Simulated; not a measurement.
# BF+ (doublet): one geometry, many settings

Aim: run BF+ (doublet) at one geometry under a spread of methods and options, and see what each costs and gives.

Method: the settings change from run to run; program: unnamed code, Gaussian basis.

8 further runs of the same task are left out: 3 for a known fault of the program, 2 that didn't finish, 3 set aside as unsound or not needed.

## Step 1: What is computed

The geometry is a PBE0/def2-TZVP stationary point (not a proven minimum).

2 atoms, charge 1, spin multiplicity 2.

Atoms are counted from 1 here; the program's logs count them from 0.

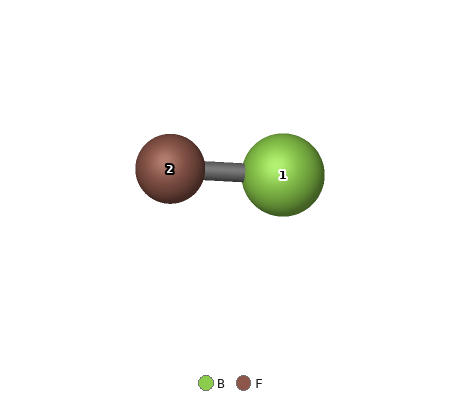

The structure; boron green, fluorine brown; atoms are numbered from 1 in the order of the file.

Geometry (Å):

```xyz
2

B     0.0000    0.0000    0.0000
F     0.0000    0.0000    1.2123
```

## Step 2: NEVPT2(3,3)/cc-pVDZ

File in.yaml:

```yaml
crystal:
  periodic: [false, false, false]
  atoms:
    - {symbol: B, position_ang: [0.000000, 0.000000, 0.000000]}
    - {symbol: F, position_ang: [0.000000, 0.000000, 1.212300]}
basis:
  gaussian: {orbitals: cc-pVDZ}
total_charge: 1
magnetization: {spin_polarized: false, initial_magnetization: 1}
correlation: {method: sc_nevpt2, electrons: valence, active_space: {window: {electrons: 3, orbitals: 3}}}
output: {forces: true}
```

Command:

```bash
$ dft run in.yaml --threads 1 --pin off --events-out ev --progress --plain --max-ram 2393MiB
```

The log of the run:

```text
Functional definition: HF
  name "HF"
  cite "Fock, Z. Phys. 61, 126 (1930) doi:10.1007/BF01340294"
  parent pbe
  exchange = exact_x
  correlation = 0
260 factors; integrals over basis functions are off by at most 4.6e-4 eV
mean field evaluation 1: about -3359.7880 eV, gradient 6.2e1 eV
mean field evaluation 2: about -3359.7890 eV, gradient 6.3e1 eV
mean field evaluation 4: about -3367.1794 eV, gradient 2.3e0 eV
mean field evaluation 8: about -3367.2231 eV, gradient 7.7e-2 eV
mean field evaluation 16: about -3359.4703 eV, gradient 2.4e-3 eV
mean field -3367.22311874 eV, -123.7431672278 hartree, gradient 1.1e-6 eV, S^2 0.750000; 3 other end points of the search recorded, 0 dependent functions left out
reference -3367.22311874 eV, -123.7431672278 hartree; 7, 6 occupied and 21, 22 virtual orbitals, 260 factors
state -3367.67572933 eV, -123.7598003604 hartree
state -3367.67572933 eV, -123.7598003604 hartree; corrected -3373.33326676 eV, -123.9677110261 hartree
the calculation of the forces begins
Total energy: -3373.33326676 eV, -123.9677110261 hartree
Atom 0 at     0.000000     0.000000     0.000000 Å, force    -0.000000     0.000000    -1.737952 eV/Å
Atom 1 at     0.000000     0.000000     1.212300 Å, force     0.000000    -0.000000     1.737952 eV/Å
Dipole moment:     0.001288    -0.000000    -0.698390 e Å
```

Wall time 0.36 s (1 thread of Arm Neoverse V2, shared host).

From the report: 9 determinants; active occupations 1.99, 1.00, 0.01.

## Step 3: MRCISD+Q(relaxed)(3,2)/cc-pVDZ

in.yaml, as its differences from that of step 2:

```diff
@@ -9,3 +9,2 @@
 magnetization: {spin_polarized: false, initial_magnetization: 1}
-correlation: {method: sc_nevpt2, electrons: valence, active_space: {window: {electrons: 3, orbitals: 3}}}
-output: {forces: true}
+correlation: {method: fic_mrcisd_q_relaxed, electrons: all, active_space: {window: {electrons: 3, orbitals: 2}}}
```

Launched as before.

The log of the run:

```text
Functional definition: HF
  name "HF"
  cite "Fock, Z. Phys. 61, 126 (1930) doi:10.1007/BF01340294"
  parent pbe
  exchange = exact_x
  correlation = 0
260 factors; integrals over basis functions are off by at most 4.6e-4 eV
mean field evaluation 1: about -3359.7880 eV, gradient 6.2e1 eV
mean field evaluation 2: about -3359.7890 eV, gradient 6.3e1 eV
mean field evaluation 4: about -3367.1794 eV, gradient 2.3e0 eV
mean field evaluation 8: about -3367.2231 eV, gradient 7.7e-2 eV
mean field evaluation 16: about -3359.4703 eV, gradient 2.4e-3 eV
mean field -3367.22311874 eV, -123.7431672278 hartree, gradient 1.1e-6 eV, S^2 0.750000; 3 other end points of the search recorded, 0 dependent functions left out
reference -3367.22311874 eV, -123.7431672278 hartree; 7, 6 occupied and 21, 22 virtual orbitals, 260 factors
state -3367.22311874 eV, -123.7431672278 hartree
contracted CI cycle   1: correlation 0.00000000 eV, 0.0000000000 hartree, residual 3.13e1 eV
contracted CI cycle   2: correlation -5.84642452 eV, -0.2148521381 hartree, residual 4.22e0 eV
contracted CI cycle   3: correlation -6.04911712 eV, -0.2223009541 hartree, residual 1.60e0 eV
contracted CI cycle   4: correlation -6.07832067 eV, -0.2233741645 hartree, residual 4.95e-1 eV
contracted CI cycle   5: correlation -6.08111438 eV, -0.2234768316 hartree, residual 1.43e-1 eV
contracted CI cycle   6: correlation -6.08130962 eV, -0.2234840066 hartree, residual 4.10e-2 eV
contracted CI cycle   7: correlation -6.08132973 eV, -0.2234847457 hartree, residual 1.36e-2 eV
contracted CI cycle   8: correlation -6.08133189 eV, -0.2234848248 hartree, residual 3.81e-3 eV
contracted CI cycle   9: correlation -6.08133209 eV, -0.2234848324 hartree, residual 1.44e-3 eV
state -3367.22311874 eV, -123.7431672278 hartree; corrected -3373.64813083 eV, -123.9792820671 hartree
WARN: 1 active orbitals are nearly empty or full. The corrections depend on them more than the energy does, and are more stable in an active space without them
Total energy: -3373.64813083 eV, -123.9792820671 hartree
```

Wall time 0.51 s (1 thread of Arm Neoverse V2, shared host).

From the report: 1 determinant; active occupations 2.00, 1.00. The report marks this result as in doubt.

## Step 4: MRCISD+Q(9,7)/cc-pVDZ

in.yaml, as its differences from that of step 3:

```diff
@@ -9,2 +9,3 @@
 magnetization: {spin_polarized: false, initial_magnetization: 1}
-correlation: {method: fic_mrcisd_q_relaxed, electrons: all, active_space: {window: {electrons: 3, orbitals: 2}}}
+hamiltonian: {pseudopotentials: {relativity: none}}
+correlation: {method: fic_mrcisd_q, electrons: all, active_space: {window: {electrons: 9, orbitals: 7}}}
```

Launched as before.

The log of the run:

```text
Functional definition: HF
  name "HF"
  cite "Fock, Z. Phys. 61, 126 (1930) doi:10.1007/BF01340294"
  parent pbe
  exchange = exact_x
  correlation = 0
260 factors; integrals over basis functions are off by at most 4.6e-4 eV
mean field evaluation 1: about -3359.7880 eV, gradient 6.2e1 eV
mean field evaluation 2: about -3359.7890 eV, gradient 6.3e1 eV
mean field evaluation 4: about -3367.1794 eV, gradient 2.3e0 eV
mean field evaluation 8: about -3367.2231 eV, gradient 7.7e-2 eV
mean field evaluation 16: about -3359.4703 eV, gradient 2.4e-3 eV
mean field -3367.22311874 eV, -123.7431672278 hartree, gradient 1.1e-6 eV, S^2 0.750000; 3 other end points of the search recorded, 0 dependent functions left out
reference -3367.22311874 eV, -123.7431672278 hartree; 7, 6 occupied and 21, 22 virtual orbitals, 260 factors
state -3368.79907141 eV, -123.8010824204 hartree
contracted CI cycle   1: correlation 0.00000000 eV, 0.0000000000 hartree, residual 2.83e1 eV
contracted CI cycle   2: correlation -4.52203977 eV, -0.1661818964 hartree, residual 4.96e0 eV
contracted CI cycle   3: correlation -4.71294356 eV, -0.1731974813 hartree, residual 1.27e0 eV
contracted CI cycle   4: correlation -4.72723612 eV, -0.1737227232 hartree, residual 3.74e-1 eV
contracted CI cycle   5: correlation -4.72830822 eV, -0.1737621222 hartree, residual 9.38e-2 eV
contracted CI cycle   6: correlation -4.72839313 eV, -0.1737652425 hartree, residual 3.09e-2 eV
contracted CI cycle   7: correlation -4.72840102 eV, -0.1737655324 hartree, residual 7.71e-3 eV
contracted CI cycle   8: correlation -4.72840153 eV, -0.1737655512 hartree, residual 2.11e-3 eV
contracted CI cycle   9: correlation -4.72840156 eV, -0.1737655523 hartree, residual 5.22e-4 eV
state -3368.79907141 eV, -123.8010824204 hartree; corrected -3373.71081582 eV, -123.9815856982 hartree
Total energy: -3373.71081582 eV, -123.9815856982 hartree
```

Wall time 1.1 s (1 thread of Arm Neoverse V2, shared host).

From the report: 179 determinants; active occupations 2.00, 2.00, 1.98, 1.98, 1.00, 0.02, 0.02.

## Step 5: BCCD(T) on ROHF/6-31++G**

File in.yaml:

```yaml
crystal:
  periodic: [false, false, false]
  atoms:
    - {symbol: B, position_ang: [0.000000, 0.000000, 0.000000]}
    - {symbol: F, position_ang: [0.000000, 0.000000, 1.212300]}
basis:
  gaussian: {orbitals: "6-31++G**", point_charges: [{charge: -0.50, position_ang: [4.722, 0.792, 0.986]}]}
total_charge: 1
magnetization: {spin_polarized: false, initial_magnetization: 1}
correlation: {method: bccd_t, electrons: outside_noble_gas, diis_vectors: 4}
accuracy: high
scf: {lower_state_search: off}
```

The command is unchanged.

The log of the run:

```text
Functional definition: HF
  name "HF"
  cite "Fock, Z. Phys. 61, 126 (1930) doi:10.1007/BF01340294"
  parent pbe
  exchange = exact_x
  correlation = 0
these checks for a lower state are left out or cut short: stability, starts, cluster_reference, orbital_swaps, neighbouring_geometries, increment
632 factors; integrals over basis functions are off by at most 3.0e-9 eV
mean field evaluation 1: about -3361.1596 eV, gradient 6.6e1 eV
mean field evaluation 2: about -3361.1602 eV, gradient 6.6e1 eV
mean field evaluation 4: about -3368.8156 eV, gradient 2.8e0 eV
mean field evaluation 8: about -3368.8657 eV, gradient 2.2e-5 eV
mean field -3368.86569501 eV, -123.8035307925 hartree, gradient 8.2e-9 eV, S^2 0.750000; 0 other end points of the search recorded, 0 dependent functions left out
2 core orbitals not correlated: weight in the atoms' cores, before any rotation towards them, 1.000 or more for the frozen orbitals, at most 0.000 for the correlated occupied ones
reference -3368.86569501 eV, -123.8035307925 hartree; 5, 4 occupied and 31, 32 virtual orbitals, 632 factors
second order -5.66633112 eV of doubles, -0.00979873 eV of singles
cycle   1  -5.49132478 eV  change    1.9e-1 eV  update   8.2e-2
cycle   2  -5.69194692 eV  change   -2.0e-1 eV  update   3.2e-2
cycle   3  -5.73272276 eV  change   -4.1e-2 eV  update   1.6e-2
cycle   4  -5.72189336 eV  change    1.1e-2 eV  update   3.6e-3
cycle   5  -5.72010133 eV  change    1.8e-3 eV  update   1.2e-3
cycle   6  -5.72033879 eV  change   -2.4e-4 eV  update   3.7e-4
cycle   7  -5.72036316 eV  change   -2.4e-5 eV  update   1.6e-4
cycle   8  -5.72051900 eV  change   -1.6e-4 eV  update   6.1e-5
cycle   9  -5.72051703 eV  change    2.0e-6 eV  update   2.3e-5
cycle  10  -5.72053836 eV  change   -2.1e-5 eV  update   1.2e-5
cycle  11  -5.72053915 eV  change   -7.8e-7 eV  update   5.8e-6
cycle  12  -5.72053855 eV  change    6.0e-7 eV  update   2.2e-6
cycle  13  -5.72053785 eV  change    7.0e-7 eV  update   1.1e-6
cycle  14  -5.72053713 eV  change    7.2e-7 eV  update   4.2e-7
cycle  15  -5.72053737 eV  change   -2.5e-7 eV  update   2.2e-7
cycle  16  -5.72053731 eV  change    6.3e-8 eV  update   1.0e-7
cycle  17  -5.72053744 eV  change   -1.3e-7 eV  update   4.9e-8
cycle  18  -5.72053744 eV  change   -1.4e-9 eV  update   2.2e-8
cycle  19  -5.72053711 eV  change    3.4e-7 eV  update   5.7e-8
cycle  20  -5.72053716 eV  change   -4.8e-8 eV  update   2.6e-8
cycle  21  -5.72053714 eV  change    1.7e-8 eV  update   1.0e-8
cycle  22  -5.72053714 eV  change    1.9e-9 eV  update   5.2e-9
cycle  23  -5.72053714 eV  change  -8.2e-10 eV  update   2.0e-9
cycle  24  -5.72053714 eV  change   3.9e-10 eV  update  7.9e-10
perturbative correction -0.20521008 eV, -0.0075413312 hartree
Total energy: -3374.79144222 eV, -124.0212979859 hartree
Checks for a lower state left out: stability, starts, cluster_reference, orbital_swaps, neighbouring_geometries, increment
```

Wall time 1.4 s (1 thread of Arm Neoverse V2, shared host).

From the report: correlation -5.9257 eV; largest double amplitude 0.03.

## Step 6: NEVPT4(SD)(5,3)/cc-pVDZ

File in.yaml:

```yaml
crystal:
  periodic: [false, false, false]
  atoms:
    - {symbol: B, position_ang: [0.000000, 0.000000, 0.000000]}
    - {symbol: F, position_ang: [0.000000, 0.000000, 1.212300]}
basis:
  gaussian: {orbitals: cc-pVDZ}
total_charge: 1
magnetization: {spin_polarized: false, initial_magnetization: 1}
correlation: {method: fic_nevpt4_sd, electrons: all, active_space: {window: {electrons: 5, orbitals: 3}}}
```

Launched as before.

The log of the run:

```text
Functional definition: HF
  name "HF"
  cite "Fock, Z. Phys. 61, 126 (1930) doi:10.1007/BF01340294"
  parent pbe
  exchange = exact_x
  correlation = 0
260 factors; integrals over basis functions are off by at most 4.6e-4 eV
mean field evaluation 1: about -3359.7880 eV, gradient 6.2e1 eV
mean field evaluation 2: about -3359.7890 eV, gradient 6.3e1 eV
mean field evaluation 4: about -3367.1794 eV, gradient 2.3e0 eV
mean field evaluation 8: about -3367.2231 eV, gradient 7.7e-2 eV
mean field evaluation 16: about -3359.4703 eV, gradient 2.4e-3 eV
mean field -3367.22311874 eV, -123.7431672278 hartree, gradient 1.1e-6 eV, S^2 0.750000; 3 other end points of the search recorded, 0 dependent functions left out
reference -3367.22311874 eV, -123.7431672278 hartree; 7, 6 occupied and 21, 22 virtual orbitals, 260 factors
state -3367.22311874 eV, -123.7431672278 hartree
state -3367.22311874 eV, -123.7431672278 hartree; corrected -3373.54915462 eV, -123.9756447585 hartree
WARN: 2 active orbitals are nearly empty or full. The corrections depend on them more than the energy does, and are more stable in an active space without them
Total energy: -3373.54915462 eV, -123.9756447585 hartree
```

Wall time 0.42 s (1 thread of Arm Neoverse V2, shared host).

From the report: 1 determinant; active occupations 2.00, 2.00, 1.00. The report marks this result as in doubt.

## Step 7: CCSD(T) on ROHF/cc-pVTZ

File in.yaml:

```yaml
crystal:
  periodic: [false, false, false]
  atoms:
    - {symbol: B, position_ang: [0.000000, 0.000000, 0.000000]}
    - {symbol: F, position_ang: [0.000000, 0.000000, 1.212300]}
basis:
  gaussian: {orbitals: cc-pVTZ}
total_charge: 1
magnetization: {spin_polarized: false, initial_magnetization: 1}
correlation: {method: ccsd_t, electrons: valence}
output: {forces: true}
```

Same command.

The log of the run:

```text
Functional definition: HF
  name "HF"
  cite "Fock, Z. Phys. 61, 126 (1930) doi:10.1007/BF01340294"
  parent pbe
  exchange = exact_x
  correlation = 0
372 factors; integrals over basis functions are off by at most 1.8e-3 eV
mean field evaluation 1: about -3361.0661 eV, gradient 6.9e1 eV
mean field evaluation 2: about -3361.0657 eV, gradient 6.9e1 eV
mean field evaluation 4: about -3368.5736 eV, gradient 2.9e0 eV
mean field evaluation 8: about -3368.6245 eV, gradient 3.1e-5 eV
mean field evaluation 16: about -3368.6235 eV, gradient 1.0e-1 eV
mean field evaluation 32: about -3360.9565 eV, gradient 2.3e-4 eV
mean field -3368.62447278 eV, -123.7946660390 hartree, gradient 2.5e-6 eV, S^2 0.750000; 3 other end points of the search recorded, 0 dependent functions left out
mean field evaluation 64: about -3361.0853 eV, gradient 5.7e-2 eV
2 core orbitals not correlated: weight in the atoms' cores, before any rotation towards them, 1.000 or more for the frozen orbitals, at most 0.000 for the correlated occupied ones
reference -3368.62447278 eV, -123.7946660390 hartree; 5, 4 occupied and 53, 54 virtual orbitals, 372 factors
second order -7.89288765 eV of doubles, -0.00987985 eV of singles
cycle   1  -7.69969341 eV  change    2.0e-1 eV  update   7.3e-2
cycle   2  -7.89390242 eV  change   -1.9e-1 eV  update   2.4e-2
cycle   3  -7.95618508 eV  change   -6.2e-2 eV  update   1.5e-2
cycle   4  -7.94529574 eV  change    1.1e-2 eV  update   3.0e-3
cycle   5  -7.94426521 eV  change    1.0e-3 eV  update   1.0e-3
cycle   6  -7.94475829 eV  change   -4.9e-4 eV  update   3.0e-4
cycle   7  -7.94477803 eV  change   -2.0e-5 eV  update   1.4e-4
cycle   8  -7.94479216 eV  change   -1.4e-5 eV  update   4.5e-5
cycle   9  -7.94480198 eV  change   -9.8e-6 eV  update   1.7e-5
cycle  10  -7.94479432 eV  change    7.7e-6 eV  update   6.7e-6
cycle  11  -7.94480013 eV  change   -5.8e-6 eV  update   2.8e-6
perturbative correction -0.27245913 eV, -0.0100126882 hartree
the calculation of the forces begins
Total energy: -3376.84173203 eV, -124.0966447467 hartree
Atom 0 at     0.000000     0.000000     0.000000 Å, force     0.000000     0.000000    -0.416448 eV/Å
Atom 1 at     0.000000     0.000000     1.212300 Å, force    -0.000000    -0.000000     0.416448 eV/Å
Dipole moment:     0.000000     0.000000    -0.709897 e Å
```

Wall time 5.5 s (1 thread of Arm Neoverse V2, shared host).

From the report: correlation -8.2173 eV; T1 0.021; largest double amplitude 0.03.

## Step 8: The runs in one table

Where basis and cores are those of an earlier UCCSDT(Q)/cc-pVTZ run (-3376.8588 eV), and the state is the same kind, the miss against it is given. † marks a result that the program doubts.

```
                                            level         correlated  functions  energy (eV)  from UCCSDT(Q) (meV)    time
                              NEVPT2(3,3)/cc-pVDZ            valence         28   -3373.3333                        0.36 s
                 MRCISD+Q(relaxed)(3,2)/cc-pVDZ †                all         28   -3373.6481                        0.51 s
                            MRCISD+Q(9,7)/cc-pVDZ                all         28   -3373.7108                         1.1 s
BCCD(T) on ROHF/6-31++G** (beside a point charge)  outside noble gas         38   -3374.7914                         1.4 s
                        NEVPT4(SD)(5,3)/cc-pVDZ †                all         28   -3373.5492                        0.42 s
                          CCSD(T) on ROHF/cc-pVTZ            valence         60   -3376.8417                  17.1   5.5 s
```

## Step 9: Results

| quantity | value |
| --- | --- |
| runs | 6 |
| quickest | NEVPT2(3,3)/cc-pVDZ, 0.36 s |
| slowest | CCSD(T) on ROHF/cc-pVTZ, 5.5 s |

What this shows: Total energies in different bases, with other cores or another treatment of relativity can't be set against each other. CCSD(T) on ROHF/cc-pVTZ took 15 times as long as NEVPT2(3,3)/cc-pVDZ; the jobs differ in more than the method.
